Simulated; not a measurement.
# SiN₂H₆: one molecule under many settings

How do the results and run time of SiN₂H₆ respond when the settings are drawn wide?

Computed with an electronic-structure code, Gaussian basis. Level: the settings change from run to run.

### Step 1. The relaxed structure

An earlier PBE0-D4 in a triple-zeta def2 set relaxation fixed the geometry.

SMILES `NN[SiH3]`, 9 atoms, charge 0, spin multiplicity 1.

Atoms are counted from 1 here; the program's logs count them from 0.

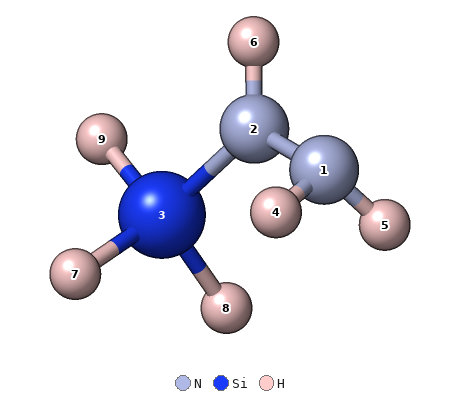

The geometry (nitrogen light blue, silicon blue, hydrogen pink); atoms are numbered from 1 in the order of the file.

### Step 2. BHLYP/def2-SVPD

This run has the search for lower states set to full.

Input file in.yaml:

```yaml
crystal:
  periodic: [false, false, false]
  atoms:
    - {symbol: N, position_ang: [-0.558798, 0.925039, -1.203119]}
    - {symbol: N, position_ang: [-0.285456, 0.708205, 0.159691]}
    - {symbol: Si, position_ang: [0.408446, -0.736644, 0.767485]}
    - {symbol: H, position_ang: [0.267926, 0.761311, -1.767474]}
    - {symbol: H, position_ang: [-1.290546, 0.297563, -1.515551]}
    - {symbol: H, position_ang: [-0.377522, 1.549257, 0.701780]}
    - {symbol: H, position_ang: [1.729201, -1.040038, 0.139617]}
    - {symbol: H, position_ang: [-0.469783, -1.907347, 0.484548]}
    - {symbol: H, position_ang: [0.576533, -0.557346, 2.233034]}
basis:
  gaussian: {orbitals: def2-SVPD}
hamiltonian: {xc: {name: BHLYP}}
scf: {lower_state_search: full}
```

Started as:

```console
$ dft run in.yaml --threads 2 --pin off --events-out ev --progress --plain --max-ram 32768MiB --backend cpu
```

Output:

```text
Functional definition: BHLYP
  name "BHLYP"
  cite "Becke, J. Chem. Phys. 98, 1372 (1993) doi:10.1063/1.464304"
  cite "Becke, Phys. Rev. A 38, 3098 (1988) doi:10.1103/PhysRevA.38.3098"
  cite "Lee, Yang & Parr, Phys. Rev. B 37, 785 (1988) doi:10.1103/PhysRevB.37.785"
  parameter a = 0.5
  exchange = (1 - a)*b88_x + a*exact_x
  correlation = lyp_c
1067 factors; their error is unknown
mean field evaluation 1: about -10945.0076 eV, gradient 3.9e1 eV
mean field evaluation 2: about -10944.4989 eV, gradient 4.1e1 eV
mean field evaluation 4: about -10948.1229 eV, gradient 8.1e-1 eV
mean field evaluation 8: about -10948.2726 eV, gradient 3.9e-2 eV
mean field evaluation 16: about -10948.2726 eV, gradient 6.9e-5 eV
mean field -10948.27261443 eV, -402.3415975745 hartree, gradient 6.9e-5 eV, S^2 0.000000; 0 other end points of the search recorded, 0 dependent functions left out
reference -10948.27278936 eV, -402.3416040030 hartree; 17, 17 occupied and 95, 95 virtual orbitals, 1067 factors
Total energy: -10948.27278936 eV, -402.3416040030 hartree
```

Run time: 1.6 s. Hardware: 2 threads, shared host.

### Step 3. HSE06/6-31G

This run has atoms shaken by 0.15 Å, finite nuclei, high accuracy.

Input file in.yaml:

```yaml
crystal:
  periodic: [false, false, false]
  atoms:
    - {symbol: N, position_ang: [-0.492551, 0.970274, -0.830461]}
    - {symbol: N, position_ang: [-0.374032, 0.811827, 0.407752]}
    - {symbol: Si, position_ang: [0.345510, -0.867443, 0.943394]}
    - {symbol: H, position_ang: [0.031516, 0.883472, -1.682108]}
    - {symbol: H, position_ang: [-1.330587, 0.331492, -1.321774]}
    - {symbol: H, position_ang: [-0.300748, 1.782319, 0.512083]}
    - {symbol: H, position_ang: [1.729792, -0.889933, 0.045668]}
    - {symbol: H, position_ang: [-0.472861, -1.798509, 0.585468]}
    - {symbol: H, position_ang: [0.777469, -0.532986, 2.186060]}
basis:
  gaussian: {orbitals: 6-31G, nuclear_model: gaussian}
hamiltonian: {xc: {name: HSE06}}
accuracy: high
output: {forces: true}
```

The command is unchanged.

Output:

```text
Functional definition: HSE06
  name "HSE06"
  cite "Heyd, Scuseria & Ernzerhof, J. Chem. Phys. 118, 8207 (2003) doi:10.1063/1.1564060"
  cite "Krukau, Vydrov, Izmaylov & Scuseria, J. Chem. Phys. 125, 224106 (2006) doi:10.1063/1.2404663"
  cite "Heyd & Scuseria, J. Chem. Phys. 120, 7274 (2004) doi:10.1063/1.1668634"
  cite "Ernzerhof & Perdew, J. Chem. Phys. 109, 3313 (1998) doi:10.1063/1.476928"
  cite "Perdew, Burke & Ernzerhof, Phys. Rev. Lett. 77, 3865 (1996) doi:10.1103/PhysRevLett.77.3865"
  parent pbe
  parameter a = 0.25
  parameter omega = 0.11/bohr
  # The whole range is PBE's own exchange, as in plane waves. The composition of these papers is wPBEh.
  exchange = pbe_x - a*pbe_x_sr(omega) + a*exact_x_sr(omega)
  correlation = pbe_c
1137 factors; integrals over basis functions are off by at most 4.9e-9 eV
105 factors; integrals over basis functions are off by at most 9.2e-10 eV
mean field evaluation 1: about -10934.0487 eV, gradient 5.4e1 eV
mean field evaluation 2: about -10908.5918 eV, gradient 1.1e2 eV
mean field evaluation 4: about -10940.2878 eV, gradient 2.5e0 eV
mean field evaluation 8: about -10940.5279 eV, gradient 2.5e-1 eV
mean field evaluation 16: about -10940.5281 eV, gradient 3.6e-6 eV
mean field -10940.52805938 eV, -402.0569904261 hartree, gradient 1.8e-8 eV, S^2 0.000000; 0 other end points of the search recorded, 0 dependent functions left out
the calculation of the forces begins
reference -10940.52806257 eV, -402.0569905431 hartree; 17, 17 occupied and 26, 26 virtual orbitals, 1137 factors
Total energy: -10940.52806257 eV, -402.0569905431 hartree
Atom 0 at    -0.492551     0.970274    -0.830461 Å, force    -7.464777    -2.918747   -13.485579 eV/Å
Atom 1 at    -0.374032     0.811827     0.407752 Å, force     2.392539    -2.652095     5.934035 eV/Å
Atom 2 at     0.345510    -0.867443     0.943394 Å, force     4.458278     6.542994    -2.370400 eV/Å
Atom 3 at     0.031516     0.883472    -1.682108 Å, force     3.061510     0.228031     0.758743 eV/Å
Atom 4 at    -1.330587     0.331492    -1.321774 Å, force     1.148688     2.029975     1.827022 eV/Å
Atom 5 at    -0.300748     1.782319     0.512083 Å, force     0.741875     1.442616     4.351580 eV/Å
Atom 6 at     1.729792    -0.889933     0.045668 Å, force    -1.432700    -0.429409     0.808687 eV/Å
Atom 7 at    -0.472861    -1.798509     0.585468 Å, force    -3.721311    -4.200681    -1.322369 eV/Å
Atom 8 at     0.777469    -0.532986     2.186060 Å, force     0.815898    -0.042684     3.498280 eV/Å
Dipole moment:     0.099116    -0.325317     0.034250 e Å
```

Wall time 3 s (2 threads, shared host).

Largest force 15.688 eV/Å, dipole 1.64 D.

### Step 4. CCSD/def2-mTZVP

Set apart from the defaults: multiplicity 3, high accuracy.

Input file in.yaml:

```yaml
crystal:
  periodic: [false, false, false]
  atoms:
    - {symbol: N, position_ang: [-0.558798, 0.925039, -1.203119]}
    - {symbol: N, position_ang: [-0.285456, 0.708205, 0.159691]}
    - {symbol: Si, position_ang: [0.408446, -0.736644, 0.767485]}
    - {symbol: H, position_ang: [0.267926, 0.761311, -1.767474]}
    - {symbol: H, position_ang: [-1.290546, 0.297563, -1.515551]}
    - {symbol: H, position_ang: [-0.377522, 1.549257, 0.701780]}
    - {symbol: H, position_ang: [1.729201, -1.040038, 0.139617]}
    - {symbol: H, position_ang: [-0.469783, -1.907347, 0.484548]}
    - {symbol: H, position_ang: [0.576533, -0.557346, 2.233034]}
basis:
  gaussian: {orbitals: def2-mTZVP}
magnetization: {spin_polarized: true, initial_magnetization: 2}
hamiltonian: {xc: {name: HF}}
correlation: {method: ccsd}
accuracy: high
```

Launched as before.

Output:

```text
Functional definition: HF
  name "HF"
  cite "Fock, Z. Phys. 61, 126 (1930) doi:10.1007/BF01340294"
  parent pbe
  exchange = exact_x
  correlation = 0
1603 factors; integrals over basis functions are off by at most 3.6e-9 eV
mean field evaluation 1: about -10911.8040 eV, gradient 1.9e1 eV
mean field evaluation 2: about -10911.8085 eV, gradient 1.9e1 eV
mean field evaluation 4: about -10914.6731 eV, gradient 3.4e0 eV
mean field evaluation 8: about -10914.9663 eV, gradient 2.3e-1 eV
mean field evaluation 16: about -10911.8064 eV, gradient 1.9e1 eV
mean field evaluation 32: about -10914.2648 eV, gradient 2.1e0 eV
mean field evaluation 64: about -10913.9677 eV, gradient 1.5e-2 eV
mean field evaluation 96: about -10914.5605 eV, gradient 1.7e0 eV
mean field evaluation 128: about -10913.1499 eV, gradient 1.5e0 eV
mean field evaluation 160: about -10914.6625 eV, gradient 4.7e-2 eV
mean field -10914.96994158 eV, -401.1177469209 hartree, gradient 9.1e-8 eV, S^2 2.014390; 7 other end points of the search recorded, 0 dependent functions left out
determinant -10914.96994158 eV, -401.1177469209 hartree, with singles and doubles -10927.24597215 eV, -401.5688827232 hartree
determinant -10914.66533509 eV, -401.1065528388 hartree, with singles and doubles -10926.75672037 eV, -401.5509030519 hartree
determinant -10913.96772733 eV, -401.0809162265 hartree, with singles and doubles -10926.27670477 eV, -401.5332628040 hartree
determinant -10913.21362451 eV, -401.0532034588 hartree, with singles and doubles -10925.41026109 eV, -401.5014215861 hartree
determinant -10914.96994158 eV, -401.1177469209 hartree, with singles and doubles -10927.25132626 eV, -401.5690794831 hartree
determinant -10914.66533509 eV, -401.1065528388 hartree, with singles and doubles -10926.75849071 eV, -401.5509681105 hartree
7 core orbitals not correlated: weight in the atoms' cores, before any rotation towards them, 1.000 or more for the frozen orbitals, at most 0.000 for the correlated occupied ones
reference -10914.96994158 eV, -401.1177469209 hartree; 11, 9 occupied and 60, 62 virtual orbitals, 1603 factors
second order -11.04729212 eV of doubles, -0.00000000 eV of singles
cycle   1  -12.28138271 eV  change    2.0e-6 eV  update   4.2e-6
cycle   2  -12.28138237 eV  change    3.4e-7 eV  update   3.2e-6
cycle   3  -12.28138192 eV  change    4.5e-7 eV  update   2.4e-6
cycle   4  -12.28138131 eV  change    6.1e-7 eV  update   1.8e-6
cycle   5  -12.28138113 eV  change    1.7e-7 eV  update   1.2e-6
cycle   6  -12.28138121 eV  change   -7.2e-8 eV  update   8.0e-7
cycle   7  -12.28138110 eV  change    1.0e-7 eV  update   5.3e-7
cycle   8  -12.28138109 eV  change    1.1e-8 eV  update   4.2e-7
cycle   9  -12.28138112 eV  change   -2.7e-8 eV  update   3.1e-7
cycle  10  -12.28138114 eV  change   -2.2e-8 eV  update   2.3e-7
cycle  11  -12.28138126 eV  change   -1.1e-7 eV  update   1.6e-7
cycle  12  -12.28138130 eV  change   -4.8e-8 eV  update   9.8e-8
cycle  13  -12.28138134 eV  change   -3.4e-8 eV  update   6.5e-8
cycle  14  -12.28138134 eV  change   -1.4e-9 eV  update   4.6e-8
cycle  15  -12.28138133 eV  change    1.1e-8 eV  update   3.4e-8
cycle  16  -12.28138126 eV  change    7.3e-8 eV  update   1.1e-7
cycle  17  -12.28138124 eV  change    1.8e-8 eV  update   3.1e-8
cycle  18  -12.28138122 eV  change    1.4e-8 eV  update   1.4e-8
cycle  19  -12.28138121 eV  change    1.0e-8 eV  update   8.6e-9
cycle  20  -12.28138121 eV  change    7.8e-9 eV  update   4.7e-9
cycle  21  -12.28138120 eV  change    3.3e-9 eV  update   2.7e-9
cycle  22  -12.28138120 eV  change    1.0e-9 eV  update   1.6e-9
Total energy: -10927.25132279 eV, -401.5690793554 hartree
```

It took 65 s on 2 threads, shared host; peak memory 0.71 GiB.

⟨S²⟩ 2.014, T1 0.027.

### Step 5. wB97X/def2-SVP

This run has the search for lower states set to full.

Changes to in.yaml since step 4:

```diff
@@ -13,6 +13,5 @@
 basis:
-  gaussian: {orbitals: def2-mTZVP}
-magnetization: {spin_polarized: true, initial_magnetization: 2}
-hamiltonian: {xc: {name: HF}}
-correlation: {method: ccsd}
-accuracy: high
+  gaussian: {orbitals: def2-SVP}
+hamiltonian: {xc: {name: wB97X}}
+scf: {lower_state_search: full}
+output: {forces: true}
```

Same command.

Output:

```text
Functional definition: wB97X
  name "wB97X"
  cite "Chai & Head-Gordon, J. Chem. Phys. 128, 084106 (2008) doi:10.1063/1.2834918"
  cite "Becke, J. Chem. Phys. 107, 8554 (1997) doi:10.1063/1.475007"
  parameter omega = 0.3/bohr
  parameter cx = 0.157706
  parameter cx1 = 0.726479
  parameter cx2 = 1.04760
  parameter cx3 = -5.70635
  parameter cx4 = 13.2794
  parameter css1 = -4.33879
  parameter css2 = 18.2308
  parameter css3 = -31.7430
  parameter css4 = 17.2901
  parameter cos1 = 2.37031
  parameter cos2 = -11.3995
  parameter cos3 = 6.58405
  parameter cos4 = -3.78132
  # The coefficients of nought are those of the uniform gas.
  exchange = spin_sum(e_x_unif_sr(omega)*poly(b97_u_x, 1 - cx, cx1, cx2, cx3, cx4)) + cx*exact_x_sr(omega)
      + exact_x_lr(omega)
  correlation = spin_sum(e_c_pw_same_spin*poly(b97_u_same, 1, css1, css2, css3, css4))
      + integral(e_c_pw_opposite_spin*poly(b97_u_opposite, 1, cos1, cos2, cos3, cos4))
762 factors; integrals over basis functions are off by at most 1.4e-3 eV
252 factors; integrals over basis functions are off by at most 9.3e-6 eV
mean field evaluation 1: about -10945.8662 eV, gradient 3.7e1 eV
mean field evaluation 2: about -10945.9421 eV, gradient 3.7e1 eV
mean field evaluation 4: about -10948.7794 eV, gradient 2.1e0 eV
mean field evaluation 8: about -10948.7935 eV, gradient 3.1e-2 eV
mean field evaluation 16: about -10948.7935 eV, gradient 3.0e-5 eV
mean field -10948.79347030 eV, -402.3607386748 hartree, gradient 3.0e-5 eV, S^2 0.000000; 0 other end points of the search recorded, 0 dependent functions left out
the calculation of the forces begins
reference -10948.79344299 eV, -402.3607376713 hartree; 17, 17 occupied and 59, 59 virtual orbitals, 762 factors
Total energy: -10948.79344299 eV, -402.3607376713 hartree
Atom 0 at    -0.558798     0.925039    -1.203119 Å, force     0.009389     0.106324     0.371613 eV/Å
Atom 1 at    -0.285456     0.708205     0.159691 Å, force    -0.148160     0.183982    -0.470780 eV/Å
Atom 2 at     0.408446    -0.736644     0.767485 Å, force     0.085852    -0.216726     0.100661 eV/Å
Atom 3 at     0.267926     0.761311    -1.767474 Å, force     0.177562    -0.034077    -0.176770 eV/Å
Atom 4 at    -1.290546     0.297563    -1.515551 Å, force    -0.175982    -0.142221    -0.127673 eV/Å
Atom 5 at    -0.377522     1.549257     0.701780 Å, force    -0.029229     0.269199     0.238042 eV/Å
Atom 6 at     1.729201    -1.040038     0.139617 Å, force     0.104896    -0.044317    -0.031034 eV/Å
Atom 7 at    -0.469783    -1.907347     0.484548 Å, force    -0.044956    -0.112713    -0.004957 eV/Å
Atom 8 at     0.576533    -0.557346     2.233034 Å, force     0.020629    -0.009451     0.100900 eV/Å
Dipole moment:     0.024517    -0.037048    -0.068055 e Å
```

Run time: 3.6 s. Hardware: 2 threads, shared host.

Largest force 0.527 eV/Å, dipole 0.39 D.

### Step 6. PBE-QIDH/def2-SVP

Options: atoms shaken by 0.03 Å, a point charge of 1.00 e beside it.

Input file in.yaml:

```yaml
crystal:
  periodic: [false, false, false]
  atoms:
    - {symbol: N, position_ang: [-0.531500, 0.938344, -1.182611]}
    - {symbol: N, position_ang: [-0.238714, 0.747023, 0.221422]}
    - {symbol: Si, position_ang: [0.432504, -0.750977, 0.762249]}
    - {symbol: H, position_ang: [0.264023, 0.708686, -1.711947]}
    - {symbol: H, position_ang: [-1.327230, 0.268523, -1.555688]}
    - {symbol: H, position_ang: [-0.343105, 1.579346, 0.725694]}
    - {symbol: H, position_ang: [1.742853, -1.042125, 0.175046]}
    - {symbol: H, position_ang: [-0.475698, -1.958115, 0.536093]}
    - {symbol: H, position_ang: [0.589896, -0.560849, 2.308464]}
basis:
  gaussian: {orbitals: def2-SVP, point_charges: [{charge: 1.00, position_ang: [5.630, 0.032, 0.802]}]}
hamiltonian: {xc: {name: PBE-QIDH}}
output: {forces: true}
```

The command is unchanged.

Output:

```text
Functional definition: PBE-QIDH
  name "PBE-QIDH"
  cite "Brémond, Sancho-García, Pérez-Jiménez & Adamo, J. Chem. Phys. 141, 031101 (2014) doi:10.1063/1.4890314"
  cite "Perdew, Burke & Ernzerhof, Phys. Rev. Lett. 77, 3865 (1996) doi:10.1103/PhysRevLett.77.3865"
  parameter a = 3^(-1/3)
  parameter c = 1/3
  exchange = (1 - a)*pbe_x + a*exact_x
  correlation = (1 - c)*pbe_c + c*(mp2_os + mp2_ss)
764 factors; integrals over basis functions are off by at most 1.1e-3 eV
mean field evaluation 1: about -10932.0827 eV, gradient 3.0e1 eV
mean field evaluation 2: about -10932.0830 eV, gradient 3.0e1 eV
mean field evaluation 4: about -10934.1036 eV, gradient 2.3e0 eV
mean field evaluation 8: about -10934.1174 eV, gradient 4.2e-2 eV
mean field evaluation 16: about -10934.1174 eV, gradient 3.2e-6 eV
mean field -10934.11743427 eV, -401.8214042983 hartree, gradient 3.2e-6 eV, S^2 0.000000; 0 other end points of the search recorded, 0 dependent functions left out
7 core orbitals not correlated: weight in the atoms' cores, before any rotation towards them, 1.000 or more for the frozen orbitals, at most 0.000 for the correlated occupied ones
reference -10934.11744474 eV, -401.8214046830 hartree; 10, 10 occupied and 59, 59 virtual orbitals, 764 factors
second order -13.80045116 eV of doubles, -0.00000000 eV of singles
the calculation of the forces begins
Total energy: -10938.71759512 eV, -401.9904570917 hartree
Atom 0 at    -0.531500     0.938344    -1.182611 Å, force    -2.977490    -1.431933     1.024667 eV/Å
Atom 1 at    -0.238714     0.747023     0.221422 Å, force     0.012910    -1.841317    -2.754373 eV/Å
Atom 2 at     0.432504    -0.750977     0.762249 Å, force    -1.396703     0.281058     1.922775 eV/Å
Atom 3 at     0.264023     0.708686    -1.711947 Å, force     1.360188    -0.272636    -0.888263 eV/Å
Atom 4 at    -1.327230     0.268523    -1.555688 Å, force     2.071892     1.804703     1.444996 eV/Å
Atom 5 at    -0.343105     1.579346     0.725694 Å, force    -0.233972     1.192860     0.875884 eV/Å
Atom 6 at     1.742853    -1.042125     0.175046 Å, force     0.567896    -0.129152    -0.288129 eV/Å
Atom 7 at    -0.475698    -1.958115     0.536093 Å, force     0.552980     0.652040    -0.093156 eV/Å
Atom 8 at     0.589896    -0.560849     2.308464 Å, force     0.092495    -0.241278    -1.245845 eV/Å
Dipole moment:    -0.155422    -0.080779    -0.151845 e Å
```

It took 3.5 s on 2 threads, shared host.

Largest force 3.459 eV/Å, dipole 1.11 D.

### Step 7. r2SCAN/def2-TZVPP

Set apart from the defaults: atoms shaken by 0.15 Å.

Input file in.yaml:

```yaml
crystal:
  periodic: [false, false, false]
  atoms:
    - {symbol: N, position_ang: [-0.227538, 1.225297, -1.319177]}
    - {symbol: N, position_ang: [-0.323581, 0.730079, -0.001002]}
    - {symbol: Si, position_ang: [0.576476, -0.715359, 0.957708]}
    - {symbol: H, position_ang: [0.434253, 0.740938, -1.824994]}
    - {symbol: H, position_ang: [-1.608321, 0.336553, -1.357260]}
    - {symbol: H, position_ang: [-0.496737, 1.748049, 0.518287]}
    - {symbol: H, position_ang: [1.716203, -1.155550, 0.063832]}
    - {symbol: H, position_ang: [-0.634310, -1.996205, 0.571326]}
    - {symbol: H, position_ang: [0.604255, -0.595444, 2.250032]}
basis:
  gaussian: {orbitals: def2-TZVPP}
hamiltonian: {xc: {name: r2SCAN}}
output: {forces: true}
```

Same command.

Output:

```text
Functional definition: r2SCAN
  name "r2SCAN"
  cite "Furness, Kaplan, Ning, Perdew & Sun, J. Phys. Chem. Lett. 11, 8208 (2020) doi:10.1021/acs.jpclett.0c02405"
  cite "Furness, Kaplan, Ning, Perdew & Sun, J. Phys. Chem. Lett. 11, 9248 (2020) doi:10.1021/acs.jpclett.0c03077"
  parent r2scan
  parameter k0 = 0.174
  parameter k1 = 0.065
  parameter a1 = 4.9479
  exchange = r2scan_x(k0 = k0, k1 = k1, a1 = a1)
  correlation = r2scan_c
952 factors; their error is unknown
mean field evaluation 1: about -10936.9787 eV, gradient 6.8e1 eV
mean field evaluation 2: about -10839.6870 eV, gradient 1.8e2 eV
mean field evaluation 4: about -10946.1607 eV, gradient 2.1e1 eV
mean field evaluation 8: about -10947.9221 eV, gradient 1.9e-1 eV
mean field evaluation 16: about -10947.8957 eV, gradient 1.0e-2 eV
mean field -10947.89568213 eV, -402.3277455679 hartree, gradient 6.1e-5 eV, S^2 0.000000; 0 other end points of the search recorded, 0 dependent functions left out
the calculation of the forces begins
reference -10947.89569461 eV, -402.3277460266 hartree; 17, 17 occupied and 171, 171 virtual orbitals, 952 factors
Total energy: -10947.89569461 eV, -402.3277460266 hartree
Atom 0 at    -0.227538     1.225297    -1.319177 Å, force    -6.396658    -1.757794     1.331283 eV/Å
Atom 1 at    -0.323581     0.730079    -0.001002 Å, force     2.342400     3.361491     5.621940 eV/Å
Atom 2 at     0.576476    -0.715359     0.957708 Å, force    -3.748686    -0.596526    -8.668932 eV/Å
Atom 3 at     0.434253     0.740938    -1.824994 Å, force     1.711509    -2.099229    -1.585297 eV/Å
Atom 4 at    -1.608321     0.336553    -1.357260 Å, force     2.957611     2.151818    -2.407129 eV/Å
Atom 5 at    -0.496737     1.748049     0.518287 Å, force     0.803639    -3.781424    -0.678212 eV/Å
Atom 6 at     1.716203    -1.155550     0.063832 Å, force     0.010529     0.213691     0.804085 eV/Å
Atom 7 at    -0.634310    -1.996205     0.571326 Å, force     1.879794     1.744563     0.778750 eV/Å
Atom 8 at     0.604255    -0.595444     2.250032 Å, force     0.439863     0.763410     4.803511 eV/Å
Dipole moment:     0.326951    -0.032777     0.298254 e Å
```

Run time: 4.5 s. Hardware: 2 threads, shared host.

Largest force 9.464 eV/Å, dipole 2.13 D.

(Part 1 of 2 ends here.)
